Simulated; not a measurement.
# BNH (doublet): wave-function methods side by side at distance B1–H3 = 1.288 Å, 6-31G, part 2 of 2

Gaussian basis; 6-31G, core rule «outside noble gas», up to 2 orbitals frozen. Earlier steps stand in the parts before.

## (13) CASSCF and MRCISD+Q, 9 electrons in 9 orbitals

The input, in.yaml:

```yaml
crystal:
  periodic: [false, false, false]
  atoms:
    - {symbol: B, position_ang: [0.000000, 0.000000, 0.005887]}
    - {symbol: N, position_ang: [0.000000, 0.000000, -1.299775]}
    - {symbol: H, position_ang: [0.000000, 0.000000, 1.293887]}
basis:
  gaussian: {orbitals: 6-31G}
magnetization: {spin_polarized: false, initial_magnetization: 1}
correlation: {method: fic_mrcisd_q, electrons: outside_noble_gas, active_space: {window: {electrons: 9, orbitals: 9}, shells: [{species: B, l: s, shell: 2}, {species: B, l: p, shell: 2}, {species: H, l: s, shell: 1}, {species: "N", l: s, shell: 2}, {species: "N", l: p, shell: 2}]}}
```

Launch:

```
$ dft run in.yaml --threads 1 --pin off --events-out ev --progress --plain --max-ram 2393MiB
```

Output, shortened:

```text
Functional definition: HF
  name "HF"
  cite "Fock, Z. Phys. 61, 126 (1930) doi:10.1007/BF01340294"
  parent pbe
[...]
447 factors; integrals over basis functions are off by at most 8.2e-8 eV
[...]
mean field -2165.64610031 eV, -79.5860262586 hartree, gradient 2.9e-6 eV, S^2 0.750000; 6 other end points of the search recorded, 0 dependent functions left out
reference -2165.64610031 eV, -79.5860262586 hartree; 7, 6 occupied and 13, 14 virtual orbitals, 447 factors
state -2168.71256144 eV, -79.6987166266 hartree
contracted CI cycle   1: correlation 0.00000000 eV, 0.0000000000 hartree, residual 9.55e0 eV
contracted CI cycle   2: correlation -1.29343161 eV, -0.0475327350 hartree, residual 2.06e0 eV
contracted CI cycle   3: correlation -1.35213843 eV, -0.0496901706 hartree, residual 4.68e-1 eV
contracted CI cycle   4: correlation -1.35537896 eV, -0.0498092582 hartree, residual 1.19e-1 eV
contracted CI cycle   5: correlation -1.35557735 eV, -0.0498165488 hartree, residual 3.05e-2 eV
contracted CI cycle   6: correlation -1.35559072 eV, -0.0498170401 hartree, residual 7.69e-3 eV
contracted CI cycle   7: correlation -1.35559153 eV, -0.0498170699 hartree, residual 1.74e-3 eV
contracted CI cycle   8: correlation -1.35559157 eV, -0.0498170714 hartree, residual 4.27e-4 eV
state -2168.71256144 eV, -79.6987166266 hartree; corrected -2170.09935410 eV, -79.7496803170 hartree
Total energy: -2170.09935410 eV, -79.7496803170 hartree
Checks for a lower state left out: starts, orbital_swaps
```

Run time: 6 s. Hardware: 1 thread of Intel Xeon at 2.80GHz, shared host; peak memory 0.33 GiB.

From the report: 3,960 determinants; active occupations 1.99, 1.97, 1.97, 1.93, 0.98, 0.07, 0.04, 0.03, 0.02.

## (14) CASSCF and NEVPT2, 9 electrons in 9 orbitals

The input, in.yaml:

```yaml
crystal:
  periodic: [false, false, false]
  atoms:
    - {symbol: B, position_ang: [0.000000, 0.000000, 0.005887]}
    - {symbol: N, position_ang: [0.000000, 0.000000, -1.299775]}
    - {symbol: H, position_ang: [0.000000, 0.000000, 1.293887]}
basis:
  gaussian: {orbitals: 6-31G}
magnetization: {spin_polarized: false, initial_magnetization: 1}
correlation: {method: sc_nevpt2, electrons: outside_noble_gas, active_space: {window: {electrons: 9, orbitals: 9}, shells: [{species: B, l: s, shell: 2}, {species: B, l: p, shell: 2}, {species: H, l: s, shell: 1}, {species: "N", l: s, shell: 2}, {species: "N", l: p, shell: 2}]}}
```

Launched as before.

Output:

```text
Functional definition: HF
  name "HF"
  cite "Fock, Z. Phys. 61, 126 (1930) doi:10.1007/BF01340294"
  parent pbe
  exchange = exact_x
  correlation = 0
447 factors; integrals over basis functions are off by at most 8.2e-8 eV
mean field evaluation 1: about -2163.9669 eV, gradient 2.2e1 eV
mean field evaluation 2: about -2163.9697 eV, gradient 2.2e1 eV
mean field evaluation 4: about -2165.5922 eV, gradient 2.4e0 eV
mean field evaluation 8: about -2165.6459 eV, gradient 9.8e-2 eV
mean field evaluation 16: about -2165.6461 eV, gradient 1.4e-2 eV
mean field evaluation 32: about -2164.4905 eV, gradient 9.2e-4 eV
mean field -2165.64610031 eV, -79.5860262586 hartree, gradient 2.9e-6 eV, S^2 0.750000; 6 other end points of the search recorded, 0 dependent functions left out
reference -2165.64610031 eV, -79.5860262586 hartree; 7, 6 occupied and 13, 14 virtual orbitals, 447 factors
state -2168.71256144 eV, -79.6987166266 hartree
state -2168.71256144 eV, -79.6987166266 hartree; corrected -2169.75785740 eV, -79.7371305446 hartree
Total energy: -2169.75785740 eV, -79.7371305446 hartree
Checks for a lower state left out: starts, orbital_swaps
```

Run time: 3.1 s. Hardware: 1 thread of Intel Xeon at 2.80GHz, shared host.

From the report: 3,960 determinants; active occupations 1.99, 1.97, 1.97, 1.93, 0.98, 0.07, 0.04, 0.03, 0.02.

## (15) Full CI

The input, in.yaml:

```yaml
crystal:
  periodic: [false, false, false]
  atoms:
    - {symbol: B, position_ang: [0.000000, 0.000000, 0.005887]}
    - {symbol: N, position_ang: [0.000000, 0.000000, -1.299775]}
    - {symbol: H, position_ang: [0.000000, 0.000000, 1.293887]}
basis:
  gaussian: {orbitals: 6-31G}
magnetization: {spin_polarized: false, initial_magnetization: 1}
correlation: {method: fci, electrons: outside_noble_gas}
```

Same command.

Output, shortened:

```text
Functional definition: HF
  name "HF"
  cite "Fock, Z. Phys. 61, 126 (1930) doi:10.1007/BF01340294"
  parent pbe
[...]
447 factors; integrals over basis functions are off by at most 8.2e-8 eV
[...]
mean field -2165.64610031 eV, -79.5860262586 hartree, gradient 2.9e-6 eV, S^2 0.750000; 6 other end points of the search recorded, 0 dependent functions left out
[...]
2 core orbitals not correlated: weight in the atoms' cores, before any rotation towards them, 1.000 or more for the frozen orbitals, at most 0.000 for the correlated occupied ones
reference -2165.64610031 eV, -79.5860262586 hartree; 5, 4 occupied and 13, 14 virtual orbitals, 447 factors
state -2170.11233418 eV, -79.7501573262 hartree
Total energy: -2170.11233418 eV, -79.7501573262 hartree
```

It took 83 s on 1 thread of Intel Xeon at 2.80GHz, shared host; peak memory 0.87 GiB.

From the report: 6,554,240 determinants, symmetry B1.

## (16) Full CI in the symmetry of the determinant

Changes to in.yaml since step 15:

```diff
@@ -7,3 +7,3 @@
 basis:
-  gaussian: {orbitals: 6-31G}
+  gaussian: {orbitals: 6-31G, occupation: {up: {"A1": 5, "B1": 1, "B2": 1}, down: {"A1": 5, "B1": 1}}}
 magnetization: {spin_polarized: false, initial_magnetization: 1}
```

Same command.

Output:

```text
Functional definition: HF
  name "HF"
  cite "Fock, Z. Phys. 61, 126 (1930) doi:10.1007/BF01340294"
  parent pbe
  exchange = exact_x
  correlation = 0
447 factors; integrals over basis functions are off by at most 8.2e-8 eV
mean field evaluation 1: about -2163.9669 eV, gradient 2.2e1 eV
mean field evaluation 2: about -2165.6302 eV, gradient 1.6e0 eV
mean field evaluation 4: about -2165.6461 eV, gradient 4.8e-2 eV
mean field evaluation 8: about -2165.6461 eV, gradient 2.4e-6 eV
mean field -2165.64610031 eV, -79.5860262586 hartree, gradient 2.4e-6 eV, S^2 0.750000; 0 other end points of the search recorded, 0 dependent functions left out
mean field evaluation 16: about -2165.6962 eV, gradient 1.6e-1 eV
mean field evaluation 32: about -2164.7841 eV, gradient 8.9e-2 eV
2 core orbitals not correlated: weight in the atoms' cores, before any rotation towards them, 1.000 or more for the frozen orbitals, at most 0.000 for the correlated occupied ones
reference -2165.64610031 eV, -79.5860262586 hartree; 5, 4 occupied and 13, 14 virtual orbitals, 447 factors
state -2170.11233418 eV, -79.7501573262 hartree
Total energy: -2170.11233418 eV, -79.7501573262 hartree
```

Wall time 25 s (1 thread of Intel Xeon at 2.80GHz, shared host); peak memory 0.77 GiB.

From the report: 6,554,240 determinants, symmetry B2.

## (17) How many determinants matter

Natural occupations of the FCI state about the gap (report; correlated orbitals 1 to 10): 1.979, 1.965, 1.961, 1.917, 0.979, 0.077, 0.038, 0.032, 0.016, 0.013. The count of effectively unpaired electrons, Σ n²(2 − n)², is 1.07; a single determinant of this spin has 1.

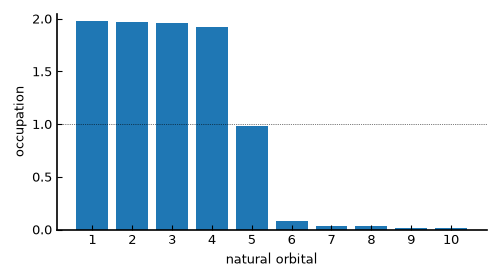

Natural occupations of the FCI state.

## (18) All levels against the top one

The yardstick is full CI for this spin, exact in this basis with these frozen cores. Rows without a time are mean-field rows or come out of runs for another level: lower rungs of the coupled-cluster runs, CASSCF and MRCISD of the multireference runs, or the Hartree-Fock search. The times of RCCSD(T), UCCSD(T) include forces.

Differences are taken before rounding.

| method | energy from the lowest ROHF (meV) | from FCI (meV) | time |
| --- | --- | --- | --- |
| ROHF | 0.0 | +4466.3 |  |
| UHF | -50.4 | +4415.9 |  |
| RMP2 | -3822.6 | +643.7 |  |
| UMP2 | -3724.6 | +741.7 |  |
| CISD | -4059.7 | +406.6 | 0.87 s |
| RCCSD | -4295.7 | +170.6 |  |
| UCCSD | -4300.7 | +165.6 |  |
| RCCSD(T) | -4429.0 | +37.3 | 0.87 s |
| UCCSD(T) | -4426.5 | +39.8 | 0.87 s |
| BCCD(T) | -4425.0 | +41.3 | 0.69 s |
| RCCSDT | -4452.8 | +13.5 |  |
| UCCSDT | -4453.2 | +13.0 |  |
| CISDTQ | -4448.0 | +18.2 | 7 s |
| RCCSDT(Q) | -4465.5 | +0.8 | 3.3 s |
| UCCSDT(Q) | -4467.4 | -1.1 | 3.5 s |
| RCCSDTQ | -4465.4 | +0.9 | 34 s |
| CASSCF pair | -780.9 | +3685.4 |  |
| NEVPT2 pair | -3837.4 | +628.9 | 0.3 s |
| MRCISD pair | -4161.4 | +304.9 |  |
| MRCISD+Q pair | -4396.3 | +69.9 | 0.39 s |
| CASSCF valence | -3066.5 | +1399.8 |  |
| NEVPT2 valence | -4111.8 | +354.5 | 3.1 s |
| MRCISD valence | -4422.1 | +44.2 |  |
| MRCISD+Q valence | -4453.3 | +13.0 | 6 s |
| FCI | -4466.3 | 0 | 83 s |

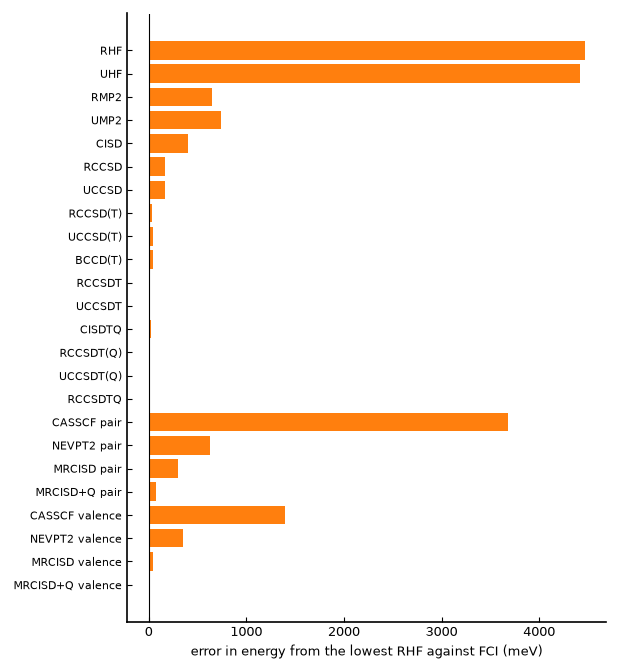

How far each level lands from FCI.

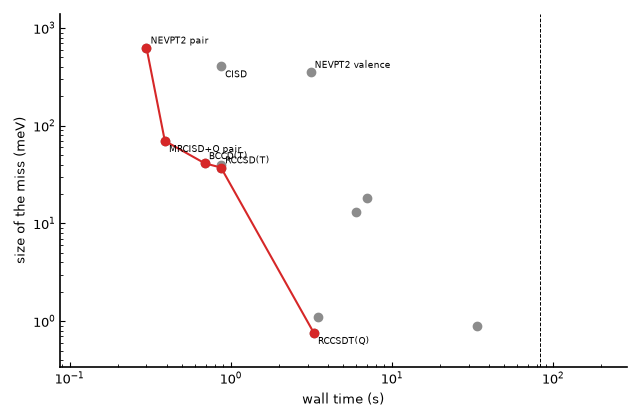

Miss against cost. Red marks the levels that no quicker level drawn beats (of those quicker than the yardstick), and the dashed line is the time of FCI. Only those levels and the largest misses are named. Times are from a shared host.

## (19) Summary of results

What follows sums up all 2 parts.

| quantity | value |
| --- | --- |
| FCI from the ROHF energy | -4.4663 eV |
| RMP2 from FCI | +643.7 meV |
| UMP2 from FCI | +741.7 meV |
| RCCSD from FCI | +170.6 meV |
| RCCSD(T) from FCI | +37.3 meV |
| UCCSD(T) from FCI | +39.8 meV |
| RCCSDT(Q) from FCI | +0.8 meV |
| UCCSDT(Q) from FCI | -1.1 meV |
| NEVPT2 pair from FCI | +628.9 meV |
| MRCISD+Q pair from FCI | +69.9 meV |
| NEVPT2 valence from FCI | +354.5 meV |
| levels within 1 kcal/mol (43 meV) | RCCSD(T), UCCSD(T), BCCD(T), RCCSDT, UCCSDT, CISDTQ, RCCSDT(Q), UCCSDT(Q), RCCSDTQ, MRCISD+Q valence |
| T1 diagnostic | 0.023 |
| effectively unpaired electrons | 1.07 |

**Reading.** RCCSD(T) misses by +37.3 meV, 0.8 % of the correlation energy. One determinant dominates. Of the multireference levels listed MRCISD+Q valence comes nearest in total energy (+13.0 meV), which doesn't show that its space is the better one. These misses are within one basis, not against nature; the frozen cores of restricted and unrestricted runs differ, which can shift their rows.

Levels on UHF freeze UHF's core orbitals, full CI those of ROHF, so the U rows can settle a little off it for that reason alone.

With open shells the CI space here admits some higher excitations, so it is larger than plain CISD.

RCCSDT(Q) reaches 0.8 meV from the reference in 3.3 s, where FCI took 83 s; the quickest level in the cost chart, NEVPT2 pair, takes 0.3 s and misses by 628.9 meV.
